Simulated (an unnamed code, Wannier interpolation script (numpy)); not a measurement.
**ZnAg: Hall response under strain**

Aim: follow the Hall conductivities of ZnAg as the cell is strained.

Program: the unnamed code. Level of theory: PBE, plane waves, spinors with spin–orbit coupling; Wannier interpolation. Results are calculated unless marked as measured.

## Step 1: The starting structure

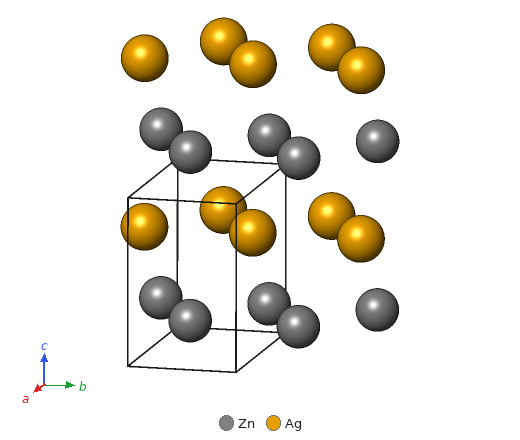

The starting structure, seen slightly off an axis (zinc grey, silver orange). 1×2×2 cells are drawn. This picture shows the conventional cell, with its axes. Some periodic images of atoms are drawn too.

Structure file:

```cif
data_structure
_symmetry_space_group_name_H-M 'Cm'
_symmetry_Int_Tables_number 8
_cell_length_a 4.9747
_cell_length_b 2.8727
_cell_length_c 4.4176
_cell_angle_alpha 90.000
_cell_angle_beta 90.377
_cell_angle_gamma 90.000
_cell_volume 63.13
loop_
_atom_site_label
_atom_site_type_symbol
_atom_site_symmetry_multiplicity
_atom_site_Wyckoff_symbol
_atom_site_fract_x
_atom_site_fract_y
_atom_site_fract_z
_atom_site_occupancy
Zn1 Zn 2 a 0.33332 0.00000 0.25000 1
Ag1 Ag 2 a 0.66667 0.00000 0.75000 1
```

The cell is taken from the Materials Project. The cell comes from a database of computed structures and need not be a phase that has been made.

## Step 2: Self-consistent run, the unnamed code

Without spin–orbit coupling the spin Hall conductivity of a non-magnetic crystal vanishes, so the run uses two-component states. It also sets the energy scale for the windows of the Wannier step. A path through the zone is solved too, as a test for the model.

File input.yaml:

```yaml
crystal:
  lattice:
    - [2.4873260551, -1.4363366924, 0.0]
    - [2.4873260551, 1.4363366924, 0.0]
    - [-0.0290379432, 0.0, 4.4175516368]
  atoms:
    - { symbol: Zn, position: [0.33332127, 0.33332127, 0.24999943] }
    - { symbol: Ag, position: [0.66667473, 0.66667473, 0.75000157] }
kpoints:
  mp_grid: { grid: [8, 8, 5] }
  band_path:
    path:
      - [0.0, 0.0, 0.0]
      - [-0.3333692405, 0.3333692405, 0.0]
      - [-0.6666307595, -0.3333692405, 0.0]
      - [-0.5, -0.5, 0.0]
      - [0.0, 0.0, 0.0]
      - [-0.5, -0.5, 0.5]
    npoints: 15
scf:
  occupations: { method: fermi_dirac, width: 0.05 }
  n_extra_bands: 15
  max_iter: 120
hamiltonian:
  xc: pbe
magnetization:
  noncollinear: true
  spin_orbit: true
output:
  write_bands: true
  eigenvalues: true
checkpoint:
  write: ck
```

Command:

```bash
$ dft run input.yaml --threads 4 --pin off --max-ram 9216MiB --backend cpu --events-out ev --progress --plain --runs-dir out
```

Numbers of over 12 decimals in the logs are rounded to 6 here.

Output:

```text
scf.n_extra_bands = 15 over 31 filled bands (N_el = 31.0): the run solves 46 bands
Engine: dft, x86_64-unknown-linux-gnu
Pseudopotentials: kind: paw_fr
Pseudopotential: Zn, paw_fr, valence charge 12, recommended cutoff 420 eV (normal), Zn.paw#standard-fr
Pseudopotential: Ag, paw_fr, valence charge 19, recommended cutoff 420 eV (normal), Ag.paw#standard-fr
Functional definition: PBE
[...]
k-point 0: bands = [... 27 lower, 10.6928, 10.9513, 10.9513, 13.5054, 13.5054, 17.0263, 17.0263, 29.5426, ... 11 higher]
  k-point 1: bands = [... 27 lower, 10.6744, 10.9319, 10.9529, 11.7746, 11.7747, 19.3804, 19.3804, 29.6531, ... 11 higher]
  k-point 2: bands = [... 27 lower, 10.0967, 10.7147, 10.7148, 10.9190, 10.9325, 23.2661, 23.2661, 27.8183, ... 11 higher]
  k-point 92: bands = [... 27 lower, 11.5846, 13.4461, 13.4567, 14.2284, 14.2311, 16.5708, 16.5799, 18.3519, ... 11 higher]
[key lines of the parts left out:]
SCF converged after 8 iterations
Magnetization: |M| = 0.0000 μB,  M = (+0.0000, +0.0000, +0.0000) μB
Free energy (F): -10912.027426 eV
Fermi energy:    15.034913 eV
```

Elapsed: 7.3 s, on 4 threads of AMD EPYC 9R14 (Zen 4), shared host; peak memory 0.67 GiB; 24 s of CPU time.

Numbers from this step:

```yaml
fermi_energy: 15.03 eV
```

The run, held to time reversal, converged; its Fermi energy lies at 15.03 eV on this program's zero.

## Step 3: Wannier functions

The dense sums are done on a tight-binding model made from this coarse mesh. The frozen window covers the Fermi energy, where the model has to be best; the outer window reaches high to give the trial orbitals states to project on.

Trial orbitals: Zn 4s, Zn 4p, Zn 3d, Ag 5s, Ag 5p and Ag 4d (36 spinor functions). The windows are counted from the Fermi energy of the run before: outer to 39.5 eV above it, frozen to 3.0 eV.

input.yaml, the sections that differ from step 2:

```yaml
kpoints:
  mp_grid: { grid: [8, 8, 5] }
checkpoint:
  read: ck
output:
  wannier:
    kmesh: [6, 6, 3]
    projections:
      - { species: Zn, l: s, shell: 4 }
      - { species: Zn, l: p, shell: 4 }
      - { species: Zn, l: d, shell: 3 }
      - { species: Ag, l: s, shell: 5 }
      - { species: Ag, l: p, shell: 5 }
      - { species: Ag, l: d, shell: 4 }
    seedname: w
    disentanglement:
      window: [5.33, 54.58]
      frozen_window: [5.33, 18.03]
      conv_tol: 1.0e-07
      mix: 0.5
    minimise: true
    conv_tol: 1.0e-05
    max_iter: 1500
    write_tb: true
# crystal, scf, hamiltonian, magnetization: as in step 2
```

Output:

```text
Zn: the file doesn't list 4p, so it is added from the neutral free atom; the dataset's partial waves leave at most 2.0e-4 of an orbital's norm unspanned inside its sphere
Ag: the file doesn't list 5p, so it is added from the neutral free atom; the dataset's partial waves leave at most 1.1e-2 of an orbital's norm unspanned inside its sphere
[...]
Crystal: 2 atoms, lattice volume = 31.565 Å³
[...]
WARN: <dir> 728 periodic images of 584 elements of H(R) lie 4.88e-4 to 1.95e-3 Å beyond their element's nearest image, near the 9.77e-4 Å window within which an element is shared among its images; whether they share it moves the interpolated H(k) by 2.9e-2 eV (Frobenius norm, root mean square over the Brillouin zone); at the model's own mesh points H(k) does not change
[key lines of the parts left out:]
SCF converged after 3 iterations
Magnetization: |M| = 0.0000 μB,  M = (+0.0000, +0.0000, +0.0000) μB
Free energy (F): -10912.027427 eV
Fermi energy:    15.034901 eV
```

Elapsed: 25 s, on 4 threads; peak memory 0.98 GiB.

Read from the output:

```
gauge-invariant spread                         : 22.15 Å²
total spread                                   : 28.34 Å²
line searches of the spread                    : 83
subspace iterations                            : 219
mean miss of frozen states between mesh points : 0.01356 eV
```

## Step 4: Sums over the zone

Now the model is summed over the zone. Several meshes show the convergence; the finer ones use the symmetry of the state to skip equivalent points.

A script picks the subspace from the projections, lowers the spread by a short descent, and takes spin and orbital operators from the orthonormalised projections. Pairs of states closer than 0.02 eV are damped in the spin and orbital sums (the key broadening serves the optics alone). Meshes are rounded to multiples of the Wannier mesh, and the results are averaged over the point group, which imposes its zeros and equalities. The tops of the windows are set anew from the energies on the Wannier mesh. 

File berry.in:

```
seed = w
model = projections
fermi_energy = 15.03491
temperature = 300
threads = 4
electrons = 23
meshes = 18 18 9  36 36 18  54 54 27
reduce_mesh = true
outer_window = 5.33 53.36
frozen_window = 5.33 18.03
subspace_iterations = 15
spread_steps = 150
start = atomic
broadening = 0.2
plane = -0.5 -0.5 -0.0  1 0 0  0 1 0
plane_points = 61
node_window = 0.2
node_mesh = 14
bands_file = bands.tsv
path = 0 0 0  -0.33336924 0.33336924 0  -0.66663076 -0.33336924 -0  -0.5 -0.5 -0  0 0 0  -0.5 -0.5 0.5
check_window = 1.5
```

Command:

```bash
$ python berry.py berry.in
```

Output:

```text
Wannier interpolation of Berry-phase quantities

 bands 82, functions 36, k-points 108 (6 6 3), neighbours 10
 states in the outer window: 62 to 72; frozen: 24 to 26
 subspace: Omega_I = 22.1548 A^2 after 15 iterations; least singular value of the projections 9.38e-02; spread descent 150 steps; share on the trial orbitals 0.9921
 total spread 29.1606 A^2
   n      centre (A)                     spread (A^2)
   1    2.2356   -0.0026    1.0062     0.9258
   2    2.1092    0.3659    1.0238     0.9443
   3    1.7400   -0.0005    1.6478     0.8780
   4    1.7024    0.1102    1.5858     0.8362
   5    0.9809   -0.0004    1.1391     0.9340
   6    0.9823    0.0362    1.1406     0.9499
[...]
sums are averaged over 4 operations of the point group (2 with time reversal)
 Fermi level of the model for 23 electrons at 300 K: 14.7958 eV (-239 meV from the typed one)

 bands on the path within 1.5 eV of the Fermi level: miss against the run's own, r.m.s. 65.0 meV, largest 140 meV (358 levels)
 model ready after 28 s

 anomalous Hall conductivity at the Fermi level (S/cm)
   mesh            T = 0: yz          zx          xy    |  T: yz          zx          xy       seconds   points summed
   18   18    9          0.0         0.0         0.0  |         0.0         0.0         0.0       1.7      2916
   36   36   18          0.0         0.0         0.0  |         0.0         0.0         0.0       4.4      7344
   54   54   27          0.0         0.0         0.0  |         0.0         0.0         0.0      11.2     22140
 mesh 18 18 9: spin Hall z:xy x:yz y:zx      25.2      -6.0     -14.3; orbital    -523.7    -483.1     253.2; Nernst   0.000   0.000   0.000
 mesh 36 36 18: spin Hall z:xy x:yz y:zx      -0.3     -13.6      34.8; orbital    -599.1    -475.3     -63.4; Nernst   0.000   0.000   0.000
 mesh 54 54 27: spin Hall z:xy x:yz y:zx      21.2       8.8      12.3; orbital    -571.7    -479.8     210.8; Nernst   0.000   0.000   0.000
 largest part removed by the averaging on the shifted mesh 18 18 9 (noise of model and mesh): ahc 68, shc 50, ohc 169

 at the Fermi level, T = 300 K: states below 22.998, density of states 0.611 /eV a cell
[...]
plasma energies xx yy zz (eV):    8.796    8.781    9.246
[...]
spin Hall conductivity ((hbar/e) S/cm); rows current, columns field
   x         0.0      -24.6        0.0
           -18.4        0.0        8.8
             0.0       26.2        0.0
   y        -1.2        0.0       -7.3
             0.0       -4.3        0.0
            12.3        0.0       10.0
   z         0.0       21.2        0.0
           -32.1        0.0      -19.7
             0.0       23.1        0.0
 orbital (atom-centred) Hall conductivity ((hbar/e) S/cm); rows current, columns field
   x         0.0       -2.1        0.0
             1.0        0.0     -479.8
             0.0     -194.2        0.0
   y         2.0        0.0      498.9
             0.0       -1.7        0.0
           210.8        0.0        2.2
   z         0.0     -571.7        0.0
           551.4        0.0        4.0
             0.0       12.5        0.0
 Berry curvature dipole D_ab:   0.0000  -0.2048   0.0000  -0.3654   0.0000   0.0474   0.0000   0.0645   0.0000

[...]
curvature map on 61 x 61 points: largest |Omega| x y z (A^2)        3.9        3.9       88.2

 touching points of neighbouring bands within 0.2 eV: 2 found (1 s; the search isn't exhaustive)
    k (fractional)              lower band  E-EF (eV)  Chern number
  -0.3385  -0.3202   0.2133       23       0.098 line or unresolved
   0.2613  -0.3719  -0.1836       21      -0.036 line or unresolved

 done after 50 s
```

Elapsed: 51 s, on 4 threads; peak memory 0.59 GiB.

The model misses the run's bands near the Fermi energy by more than 50 meV r.m.s. or 400 meV, so its sums are not taken as properties.

Numbers from this step:

```yaml
least_singular_value_of_the_projections: 0.09384
miss_along_the_path_near_the_fermi_energy_r_m_s: 0.06498 eV
miss_along_the_path_near_the_fermi_energy_largest: 0.1402 eV
```

## Step 5: The state with spin–orbit coupling, the unnamed code

The cell is changed (volume strain -0.060, counted from the unstrained cell), and the chain is run anew.

The cell differs from the one that the last finished run ended in (a 2.872 → 2.814 Å, b 2.872 → 2.814 Å, c 4.418 → 4.327 Å).

input.yaml, the sections that differ from step 3:

```yaml
crystal:
  lattice:
    - [2.43655005, -1.40701547, 0.0]
    - [2.43655005, 1.40701547, 0.0]
    - [-0.02844517, 0.0, 4.32737222]
  atoms:
    - { symbol: Zn, position: [0.33332127, 0.33332127, 0.24999943] }
    - { symbol: Ag, position: [0.66667473, 0.66667473, 0.75000157] }
kpoints:
  mp_grid: { grid: [9, 9, 5] }
  band_path:
    path:
      - [0.0, 0.0, 0.0]
      - [-0.3333692405, 0.3333692405, 0.0]
      - [-0.6666307595, -0.3333692405, 0.0]
      - [-0.5, -0.5, 0.0]
      - [0.0, 0.0, 0.0]
      - [-0.5, -0.5, 0.5]
    npoints: 15
output:
  write_bands: true
  eigenvalues: true
checkpoint:
  write: ck
# scf, hamiltonian, magnetization: as in step 3
```

Command:

```bash
$ dft run input.yaml --threads 4 --pin off --max-ram 9216MiB --backend cpu --events-out ev --progress --plain --runs-dir out
```

Output:

```text
[...]
Crystal: 2 atoms, lattice volume = 29.671 Å³
Basis set: ecut = 420 eV, 589 PW (Γ)
Bands: 46, of which v1, the nominal top of the filled ones, is band 31 counted from 1 (30 counted from 0)
Symmetry: 2 space group operations + 2 with time reversal
[...]
k-points: 115 of 405 (time reversal used)
Projection manifold: j_resolved (fully-relativistic pseudo-atomic orbitals)
[...]
k-point 0: bands = [... 27 lower, 11.8438, 12.1035, 12.1035, 14.5609, 14.5609, 18.5591, 18.5591, 31.4816, ... 11 higher]
  k-point 1: bands = [... 27 lower, 11.8239, 12.0819, 12.1050, 12.8366, 12.8367, 20.9201, 20.9201, 31.5111, ... 11 higher]
  k-point 2: bands = [... 27 lower, 11.1275, 11.8583, 11.8583, 12.0668, 12.0818, 24.8848, 24.8848, 29.5977, ... 11 higher]
  k-point 114: bands = [... 27 lower, 12.3554, 14.9774, 14.9850, 15.9967, 16.0232, 18.2466, 18.2713, 20.0014, ... 11 higher]
[key lines of the parts left out:]
SCF converged after 9 iterations
Magnetization: |M| = 0.0000 μB,  M = (+0.0000, +0.0000, +0.0000) μB
Free energy (F): -10912.028207 eV
Fermi energy:    16.025837 eV
```

Elapsed: 6.8 s, on 4 threads; peak memory 0.7 GiB.

This step gave:

* Fermi energy: 16.03 eV

The run, held to time reversal, converged; its Fermi energy lies at 16.03 eV on this program's zero.

## Step 6: Overlaps and projections

The Wannier step is made anew for this run.

Trial orbitals: Zn 4s, Zn 4p, Zn 3d, Ag 5s, Ag 5p and Ag 4d (36 spinor functions). The windows are counted from the Fermi energy of the run before: outer to 41.2 eV above it, frozen to 3.0 eV.

input.yaml, the sections that differ from step 5:

```yaml
kpoints:
  mp_grid: { grid: [9, 9, 5] }
checkpoint:
  read: ck
output:
  wannier:
    kmesh: [6, 6, 3]
    projections:
      - { species: Zn, l: s, shell: 4 }
      - { species: Zn, l: p, shell: 4 }
      - { species: Zn, l: d, shell: 3 }
      - { species: Ag, l: s, shell: 5 }
      - { species: Ag, l: p, shell: 5 }
      - { species: Ag, l: d, shell: 4 }
    seedname: w
    disentanglement: { window: [6.09, 57.23], frozen_window: [6.09, 19.03] }
# crystal, scf, hamiltonian, magnetization: as in step 5
```

Output:

```text
[...]
Crystal: 2 atoms, lattice volume = 29.671 Å³
Basis set: ecut = 420 eV, 589 PW (Γ)
Bands: 46, of which v1, the nominal top of the filled ones, is band 31 counted from 1 (30 counted from 0)
Symmetry: 2 space group operations + 2 with time reversal
[...]
k-points: 115 of 405 (time reversal used)
Projection manifold: j_resolved (fully-relativistic pseudo-atomic orbitals)
[...]
k-point 0: bands = [... 27 lower, 11.8437, 12.1035, 12.1035, 14.5609, 14.5609, 18.5591, 18.5591, 31.4816, ... 11 higher]
  k-point 1: bands = [... 27 lower, 11.8239, 12.0819, 12.1050, 12.8366, 12.8367, 20.9201, 20.9201, 31.5111, ... 11 higher]
  k-point 2: bands = [... 27 lower, 11.1275, 11.8582, 11.8582, 12.0667, 12.0817, 24.8848, 24.8848, 29.5977, ... 11 higher]
  k-point 114: bands = [... 27 lower, 12.3553, 14.9774, 14.9850, 15.9966, 16.0232, 18.2466, 18.2713, 20.0014, ... 11 higher]
[key lines of the parts left out:]
SCF converged after 3 iterations
Magnetization: |M| = 0.0000 μB,  M = (+0.0000, +0.0000, +0.0000) μB
Free energy (F): -10912.028207 eV
Fermi energy:    16.025825 eV
```

It took 19 s on 4 threads; peak memory 0.97 GiB.

The run wrote the overlaps, projections and energies for the next step.

## Step 7: Berry-phase sums

The script again builds its own model from the overlaps and sums it.

File berry.in:

```
seed = w
model = projections
fermi_energy = 16.02584
temperature = 300
threads = 4
electrons = 23
meshes = 18 18 9  36 36 18  54 54 27
reduce_mesh = true
outer_window = 6.09 56.02
frozen_window = 6.09 19.03
subspace_iterations = 15
spread_steps = 150
start = atomic
l_leaves_out = 2 5  # p shells of the metals
broadening = 0.05
plane = -0.5 -0.5 -0.0  1 0 0  0 1 0
plane_points = 61
node_window = 0.2
node_mesh = 14
bands_file = bands.tsv
path = 0 0 0  -0.33336924 0.33336924 -0  -0.66663076 -0.33336924 0  -0.5 -0.5 -0  0 0 0  -0.5 -0.5 0.5
check_window = 1.5
```

Command:

```bash
$ python berry.py berry.in
```

Output:

```text
Wannier interpolation of Berry-phase quantities

 bands 82, functions 36, k-points 108 (6 6 3), neighbours 10
 states in the outer window: 64 to 72; frozen: 22 to 26
 subspace: Omega_I = 21.7077 A^2 after 15 iterations; least singular value of the projections 8.67e-02; spread descent 150 steps; share on the trial orbitals 0.9920
 total spread 28.3413 A^2
   n      centre (A)                     spread (A^2)
   1    2.1048    0.4397    1.0407     0.9385
   2    2.0738    0.4361    1.0426     0.9401
   3    1.6356    0.0493    1.5425     0.7655
   4    1.6353    0.0597    1.5424     0.7743
   5    0.9454    0.0413    1.0982     0.9417
   6    0.9460    0.0339    1.0957     0.9383
[...]
sums are averaged over 4 operations of the point group (2 with time reversal)
 Fermi level of the model for 23 electrons at 300 K: 16.0803 eV (+54 meV from the typed one)

 bands on the path within 1.5 eV of the Fermi level: miss against the run's own, r.m.s. 62.1 meV, largest 136 meV (326 levels)
 model ready after 28 s

 anomalous Hall conductivity at the Fermi level (S/cm)
   mesh            T = 0: yz          zx          xy    |  T: yz          zx          xy       seconds   points summed
   18   18    9          0.0         0.0         0.0  |         0.0         0.0         0.0       1.7      2916
   36   36   18          0.0         0.0         0.0  |         0.0         0.0         0.0       4.2      7344
   54   54   27          0.0         0.0         0.0  |         0.0         0.0         0.0      11.0     22140
 mesh 18 18 9: spin Hall z:xy x:yz y:zx      20.8     -23.6      15.4; orbital      30.3      26.2     463.1; Nernst   0.000   0.000   0.000
 mesh 36 36 18: spin Hall z:xy x:yz y:zx       8.4      -8.0     -19.6; orbital      70.5      27.0     480.3; Nernst   0.000   0.000   0.000
 mesh 54 54 27: spin Hall z:xy x:yz y:zx      10.1      -7.0      -0.6; orbital      63.5      27.2     494.9; Nernst   0.000   0.000   0.000
 largest part removed by the averaging on the shifted mesh 18 18 9 (noise of model and mesh): ahc 56, shc 49, ohc 47

 at the Fermi level, T = 300 K: states below 23.003, density of states 0.568 /eV a cell
[...]
plasma energies xx yy zz (eV):    8.782    8.798    9.263
[...]
spin Hall conductivity ((hbar/e) S/cm); rows current, columns field
   x         0.0      -29.7        0.0
            16.9        0.0       -7.0
             0.0        1.4        0.0
   y        -2.5        0.0        3.5
             0.0        6.6        0.0
            -0.6        0.0      -10.5
   z         0.0       10.1        0.0
           -11.6        0.0       -1.4
             0.0       -3.1        0.0
 orbital (atom-centred) Hall conductivity ((hbar/e) S/cm); rows current, columns field
   x         0.0        0.6        0.0
            -2.2        0.0       27.2
             0.0     -495.6        0.0
   y         3.3        0.0      -15.7
             0.0       -0.6        0.0
           494.9        0.0        0.8
   z         0.0       63.5        0.0
           -65.2        0.0        5.1
             0.0        9.9        0.0
 Berry curvature dipole D_ab:   0.0000  -0.0144   0.0000  -0.0987   0.0000  -0.0127   0.0000   0.0166   0.0000

[...]
curvature map on 61 x 61 points: largest |Omega| x y z (A^2)        5.5        2.7       54.4

 touching points of neighbouring bands within 0.2 eV: 2 found (1 s; the search isn't exhaustive)
    k (fractional)              lower band  E-EF (eV)  Chern number
   0.1737   0.0061  -0.0024       23       0.184 line or unresolved
  -0.2172  -0.4335  -0.2960       23      -0.027 line or unresolved

 done after 49 s
```

Run time: 50 s. Hardware: 4 threads; peak memory 0.59 GiB; 1.8 min of CPU time.

The model misses the run's bands near the Fermi energy by more than 50 meV r.m.s. or 400 meV, so its sums are not taken as properties.

Numbers from this step:

```
least singular value of the projections            : 0.08665
miss along the path near the Fermi energy, r.m.s.  : 0.06210 eV
miss along the path near the Fermi energy, largest : 0.1365 eV
```

(Continued in part 2 of 2.)

[Logs and program files are shortened in this print: banners, set-up blocks, solver, clock and traceback lines can be left out without a mark of their own.]

[Logs are printed without paths, hosts, clocks, repeated set-up lines and the standing remarks that a program may print on its own settings, such as how far it seeks lower states.]

[Hosts, paths, dates, database ids (printed as entryN), source tags and the programs' standing remarks are cut or masked in the printed files.]

[Where a cell is said to come from a database of computed structures, the database is the Materials Project.]

[Lattice constants of own cells that a recipe calls measured were typed without a cited source.]
